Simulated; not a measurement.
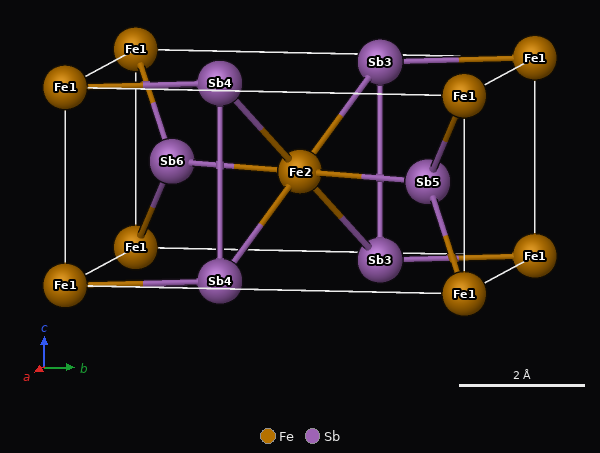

Figure 1. The starting structure (ball-and-stick view of the cell of the calculation, seen slightly off an axis; atoms are numbered from 1 in the order of the input). Near neighbours in the crystal (not all of them lie inside the picture): Fe has 6 Sb at 2.56 to 2.59 Å; Sb has 3 Fe at 2.56 to 2.59 Å and 3 Sb at 2.92 to 3.19 Å.

Geometry relaxation, with input and output: FeSb2 (part 1 of 2)

- system: FeSb2 (Pnnm, 6 atoms in the cell)
- method: DFT PBE, scalar-relativistic, plane waves, PAW, no spin polarisation

The structure derives from an entry of the Crystallography Open Database. Figures and captions count atoms from 1; the log counts them from 0 in places.

Input
```yaml
crystal:
  lattice:
    - [5.823, 0.0, 0.0]
    - [0.0, 6.523, 0.0]
    - [0.0, 0.0, 3.194]
  atoms:
    - { symbol: Fe, position: [0.0, 0.0, 0.0] }
    - { symbol: Fe, position: [0.5, 0.5, 0.5] }
    - { symbol: Sb, position: [0.1902935785, 0.645981345, 0.0] }
    - { symbol: Sb, position: [0.8097064215, 0.354018655, 0.0] }
    - { symbol: Sb, position: [0.6902935785, 0.854018655, 0.5] }
    - { symbol: Sb, position: [0.3097064215, 0.145981345, 0.5] }
basis:
  ecutwfc: 420
  ecutrho_ratio: 4
kpoints:
  mp_grid: { grid: [8, 6, 12] }
hamiltonian:
  xc: pbe
  pseudopotentials: { kind: paw, frozen_core: stored }
scf:
  occupations: { method: gaussian, width: 0.05 }
output:
  forces: true
  stress: true
  eigenvalues: true
  populations: true
  efg:
    contact_densities: true
    quadrupole_moments_barn: { Fe: 0.16, Sb: -0.543 }
relax:
  f_tol: 0.01
  max_steps: 40
```

Machine: 2 threads of Intel Xeon @ 2.50GHz (Skylake/Cascade Lake), 189 GiB of memory available, shared host.

Run as:
```bash
dft run input.yaml --threads 2 --pin off --max-ram 5120MiB --backend cpu --events-out ev --progress --plain --runs-dir out
```

Log
```
Warning: output.stress: scf.convergence.dr2_threshold = 1e-7 eV (the SCF's general default) is looser than the 6e-10 eV advised for a printed stress (1e-10 eV for each atom of the cell: 6). What an SCF threshold leaves in a stress goes as its square root, and in the free energy as the threshold itself, and one threshold admits the most on a small cell: of the crystals measured, under no hybrid functional and no lock of the moments, on runs that ended without the residual-converged pass, on stresses that held no estimate of that error, the worst erred by over 100 MPa in a component at 1e-7 eV an atom and by under 5 at 1e-10. Every solve of this run answers to scf.convergence.dr2_threshold, and the tensor of one is reported: a single SCF on the reported geometry and on this run's grids (its basis.xc_grid and basis.ecutrho_ratio typed), with scf.convergence.dr2_threshold at 6e-10 eV or tighter, prints it and tightens no other solve. Else set scf.convergence.dr2_threshold to 6e-10 eV or tighter. The threshold is an SCF's pass mark: one that does not reach it within its budget of iterations ends unconverged, or closes short of it on a stop that the run arms, and scf.convergence.dr2_threshold's page says what that costs each kind of run
Sb: output.efg is read without spin–orbit coupling, which moves field gradients at and beside such atoms by some per cent and up to a factor of two; PAW files take it under magnetization.noncollinear and magnetization.spin_orbit
Engine: dft, x86_64-unknown-linux-gnu
Pseudopotentials: kind: paw
Pseudopotential: Fe, paw, valence charge 16, recommended cutoff 420 eV (normal), Fe.paw
Pseudopotential: Sb, paw, valence charge 15, recommended cutoff 420 eV (normal), Sb.paw
Functional definition: PBE
  parameter kappa = 0.804
  parameter beta = 0.06672455060314922
  exchange = pbe_x(kappa = kappa, mu = beta*pi^2/3)
  correlation = pbe_c(beta = beta)
Crystal: 6 atoms, lattice volume = 121.319 Å³
Basis set: ecut = 420 eV, 2381 PW (Γ), exchange–correlation on 80×90×48 points (8 copies of the dense FFT grid, shifted against one another)
Bands: 56, of which v1, the nominal top of the filled ones, is band 46 counted from 1 (45 counted from 0)
Symmetry: 8 space group operations
Space group: Pnnm (ITA 58), of the structure as read, at distance tolerance 5.0e-5 Å
k-points: 140 of 576
Non-local potential: Fe, projectors of the file, l = 0: 3, l = 1: 2, l = 2: 3, l = 3: 1
Non-local potential: Sb, projectors of the file, l = 0: 2, l = 1: 2, l = 2: 2, l = 3: 2
PAW form: soft (Blöchl's): semilocal exchange-correlation on the pseudo side does not see the compensation charge
PAW one-centre angular grid: Fe, 590 points (default); XC on 64 Gauss nodes
PAW one-centre angular grid: Sb, 590 points (default); XC on 64 Gauss nodes
Initial density: superposition of atomic densities (neutral atoms: chi_scale 0, normalization atom), corrected by the library's trained network
Initial wavefunctions: pseudopotential atomic-orbital guess
Functional: x = pbe(κ = 0.804, μ = 0.2195149727645171), c = pbe(β = 0.06672455060314922)
SCF iter   1: F=—  HF=-34899.038517 eV  |F-HF|=—  |Δ(HF+E_count)|=         —  Δρ=8.36e-3  dr2=4.32e-2  ethr=1.77e-3  ⟨swp⟩=6.7  Hψ=29869  notcnv=0  defer=38
preconditioner: auto → Resta (q_TF=auto, 2.605 Å⁻¹)  ε∞=3.2  [insulator: Δε(μ)=0.097 eV  Ē_g=20.028 eV  σ=0.050 eV  W_gap=0.71  n_scr=38 (ndim 8)  ℏωp=29.4 eV  f_vac=0.000  D(μ)=0.34/eV (n_scr^D=0)  ε∞_Penn≈3.2]
SCF iter   2: F=—  HF=-34899.029669 eV  |F-HF|=—  |Δ(HF+E_count)|=   8.85e-3  Δρ=3.17e-3  dr2=9.51e-3  ethr=4.69e-5  ⟨swp⟩=1.9  Hψ=10711  notcnv=0  defer=244
preconditioner: auto → Kerker (q_TF=auto, 2.605 Å⁻¹)  [metal: Δε(μ)=0.051 eV  Ē_g=20.017 eV  σ=0.050 eV  W_gap=0.50  n_scr=38 (ndim 8)  ℏωp=29.4 eV  f_vac=0.000  D(μ)=0.51/eV (n_scr^D=0)]
SCF iter   3: F=—  HF=-34899.028657 eV  |F-HF|=—  |Δ(HF+E_count)|=   1.01e-3  Δρ=5.48e-4  dr2=3.49e-4  ethr=1.03e-5  ⟨swp⟩=1.2  Hψ=7578  notcnv=0  defer=244
SCF iter   4: F=—  HF=-34899.028671 eV  |F-HF|=—  |Δ(HF+E_count)|=   1.39e-5  Δρ=1.97e-4  dr2=5.04e-5  ethr=3.80e-7  ⟨swp⟩=2.0  Hψ=9799  notcnv=0  defer=244
SCF iter   5: F=—  HF=-34899.028668 eV  |F-HF|=—  |Δ(HF+E_count)|=   2.12e-6  Δρ=7.63e-5  dr2=3.36e-6  ethr=5.47e-8  ⟨swp⟩=1.9  Hψ=8766  notcnv=0  defer=244
SCF iter   6: F=-34899.028668 eV  HF=-34899.028668 eV  |F-HF|=2.71e-7  |Δ(HF+E_count)|=   1.60e-7  Δρ=2.73e-5  dr2=5.79e-7  ethr=2.72e-9  ⟨swp⟩=9.3  Hψ=31949  notcnv=0
SCF 1 converged in 6 iterations: F = -34899.028668 eV  dr2 = 5.79e-7
  greatest PAW one-centre occupation: 1.000 electrons in one spin orbital (limit 2), on the Fe atom at site 0 (counted from 0), in its partial waves of l = 1
relax step   1: F+E_penalty+E_count = -34899.02866798 eV  Δ(F+E_penalty+E_count) = +0.000e0 eV  max|allowed force component| = 2.989e-2 eV/Å  Δτ_max = 0.0000 Å  (6 SCF iters, dr2 threshold 2.50e-6 eV, accepted)
Initial density: handed on by an earlier stage of this run
Initial wavefunctions: those handed on with the density
iter 1 solved again at ethr=2.81e-7 eV; its pass at ethr=3.10e-3 eV (dr2=2.58e-4 eV) is discarded
SCF iter   1: F=—  HF=-34899.028434 eV  |F-HF|=—  |Δ(HF+E_count)|=         —  Δρ=5.52e-4  dr2=2.48e-4  ethr=2.81e-7  ⟨swp⟩=2.0  Hψ=22267  notcnv=0  defer=339
preconditioner: auto → Kerker (q_TF=auto, 2.605 Å⁻¹)  [metal: Δε(μ)=0.011 eV  Ē_g=20.009 eV  σ=0.050 eV  W_gap=0.12  n_scr=38 (ndim 8)  ℏωp=29.4 eV  f_vac=0.000  D(μ)=0.97/eV (n_scr^D=4)]
SCF iter   2: F=—  HF=-34899.028416 eV  |F-HF|=—  |Δ(HF+E_count)|=   1.74e-5  Δρ=2.91e-4  dr2=7.71e-5  ethr=2.70e-7  ⟨swp⟩=1.0  Hψ=7501  notcnv=0  defer=339
SCF iter   3: F=—  HF=-34899.028428 eV  |F-HF|=—  |Δ(HF+E_count)|=   1.16e-5  Δρ=4.99e-5  dr2=3.18e-6  ethr=8.38e-8  ⟨swp⟩=1.1  Hψ=7511  notcnv=0  defer=339
SCF iter   4: F=—  HF=-34899.028428 eV  |F-HF|=—  |Δ(HF+E_count)|=   1.34e-7  Δρ=2.54e-5  dr2=3.79e-7  ethr=3.46e-9  ⟨swp⟩=2.0  Hψ=9597  notcnv=0  defer=339
iter 5 did not close the SCF: its close was put off for the readings that it lacked (scf_convergence_deferred on its scf_iter line)
SCF iter   5: F=-34899.028428 eV  HF=-34899.028428 eV  |F-HF|=4.15e-8  |Δ(HF+E_count)|=   4.30e-8  Δρ=9.55e-6  dr2=8.57e-8  ethr=4.12e-10  ⟨swp⟩=2.6  Hψ=12904  notcnv=0  defer=339
SCF iter   6: F=-34899.028428 eV  HF=-34899.028428 eV  |F-HF|=2.05e-9  |Δ(HF+E_count)|=   4.20e-9  Δρ=2.91e-6  dr2=1.23e-8  ethr=9.32e-11  ⟨swp⟩=8.4  Hψ=28485  notcnv=0
SCF 2 converged in 6 iterations: F = -34899.028428 eV  dr2 = 1.23e-8
relax step   2: F+E_penalty+E_count = -34899.02842780 eV  Δ(F+E_penalty+E_count) = +2.402e-4 eV  max|allowed force component| = 3.664e-2 eV/Å  Δτ_max = 0.0066 Å  (6 SCF iters, rejected (line search))
SCF iter   1: F=—  HF=-34899.028818 eV  |F-HF|=—  |Δ(HF+E_count)|=         —  Δρ=3.48e-4  dr2=8.85e-5  ethr=1.12e-6  ⟨swp⟩=2.1  Hψ=14066  notcnv=0  defer=343
preconditioner: auto → Kerker (q_TF=auto, 2.605 Å⁻¹)  [metal: Δε(μ)=0.019 eV  Ē_g=20.012 eV  σ=0.050 eV  W_gap=0.20  n_scr=38 (ndim 8)  ℏωp=29.4 eV  f_vac=0.000  D(μ)=0.81/eV (n_scr^D=4)]
SCF iter   2: F=—  HF=-34899.028829 eV  |F-HF|=—  |Δ(HF+E_count)|=   1.16e-5  Δρ=1.86e-4  dr2=2.94e-5  ethr=9.62e-8  ⟨swp⟩=1.0  Hψ=9100  notcnv=0  defer=343
SCF iter   3: F=—  HF=-34899.028827 eV  |F-HF|=—  |Δ(HF+E_count)|=   2.35e-6  Δρ=3.19e-5  dr2=1.27e-6  ethr=3.20e-8  ⟨swp⟩=1.1  Hψ=7511  notcnv=0  defer=343
SCF iter   4: F=—  HF=-34899.028827 eV  |F-HF|=—  |Δ(HF+E_count)|=   1.01e-7  Δρ=1.67e-5  dr2=1.81e-7  ethr=1.38e-9  ⟨swp⟩=2.0  Hψ=9905  notcnv=0  defer=343
iter 5 did not close the SCF: its close was put off for the readings that it lacked (scf_convergence_deferred on its scf_iter line)
SCF iter   5: F=-34899.028827 eV  HF=-34899.028827 eV  |F-HF|=1.71e-8  |Δ(HF+E_count)|=   2.53e-8  Δρ=6.03e-6  dr2=3.87e-8  ethr=1.96e-10  ⟨swp⟩=2.3  Hψ=13509  notcnv=0  defer=343
SCF iter   6: F=-34899.028827 eV  HF=-34899.028827 eV  |F-HF|=1.20e-9  |Δ(HF+E_count)|=   1.91e-9  Δρ=1.98e-6  dr2=5.92e-9  ethr=4.21e-11  ⟨swp⟩=7.8  Hψ=26280  notcnv=0
SCF 3 converged in 6 iterations: F = -34899.028827 eV  dr2 = 5.92e-9
relax step   3: F+E_penalty+E_count = -34899.02882675 eV  Δ(F+E_penalty+E_count) = -1.588e-4 eV  max|allowed force component| = 2.363e-3 eV/Å  Δτ_max = 0.0026 Å  (6 SCF iters, accepted)
```

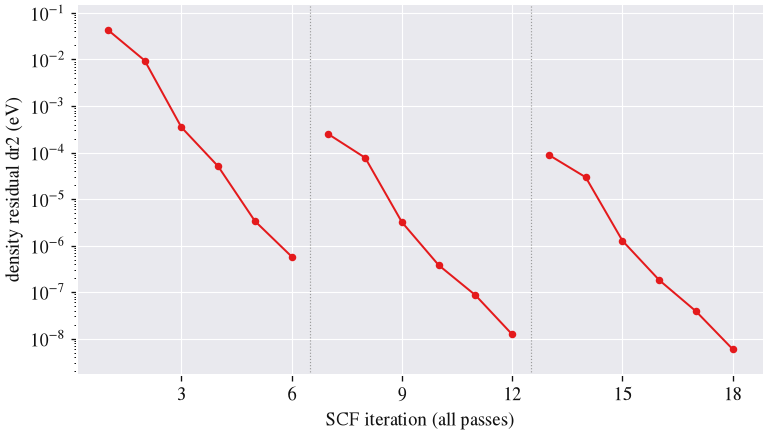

Figure 2. Convergence of the self-consistent field: density residual dr2 against the SCF iteration. The dotted lines part the SCF passes of the relaxation: geometry steps, rejected trials and re-solves on a re-selected basis. The passes take 6, 6 and 6 iterations.

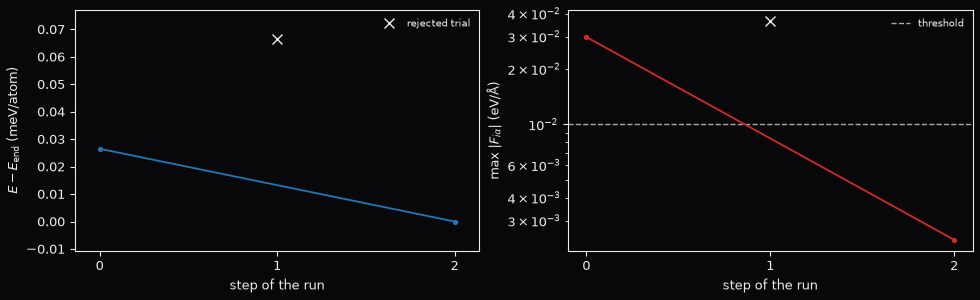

Figure 3. Progress of the relaxation, step by step (the first geometry is step 0 here and step 1 in the log). No atom moves by more than 0.005 Å. The cell doesn't change. Among the contacts that change: Sb3–Sb4 2.922 → 2.926 Å. The space group stays Pnnm (No. 58). The energy falls by next to nothing (0.0 meV per atom) in 2 geometry steps. The largest force component goes from 0.03 to 0.0024 eV/Å. The line search rejected the trial step at point 1 (counted from 0) and went back. (Atoms are counted from 1 in the order of the input.)

```
SCF converged after 6 iterations
Free energy (F): -34899.028827 eV
Harris-Foulkes:  -34899.028827 eV  (|F-HF|=1.20e-9)
Internal energy: -34899.027787 eV  (E = F + TS)
E sigma→0 (E₀):  -34899.028307 eV
Entropy (-TS):   -0.001040 eV (-0.173 meV/atom)
Fermi energy:    13.518724 eV
--- Per-component energies (eV) ---
  E_band       = -1009.606482
  E_kinetic    = 1541.922596
  E_local      = -11018.681847  (includes V_loc(G=0)·N_el)
  E_nonlocal   = 1888.549278
  E_hartree    = 4929.030572
  E_xc         = -792.777739
  E_vxc        = -693.425923  (∫ρ·V_xc dr)
  E_paw        = -21039.738418  (= ΣΔE_a)
  E_vpaw       = -2586.032728  (= ΣTr[D̂ρ^β])
  E_aug_tail   = 0.001627  (compensation charges beyond the density's cutoff)
  E_ewald      = -10407.333857
  E_smearing   = -0.001040  (= −TS)
  E_closure    = -0.000000  (closes the sum)
  Σ components = -34899.028827   (vs F -34899.028827, Δ=0.00e0)
```

Time and hardware: the PBE relaxation behind this (6 atoms in its input) took 2.6 min of wall time on 2 threads of Intel Xeon at 2.5 GHz (Skylake/Cascade Lake). The machine was shared, and the program was a development build.
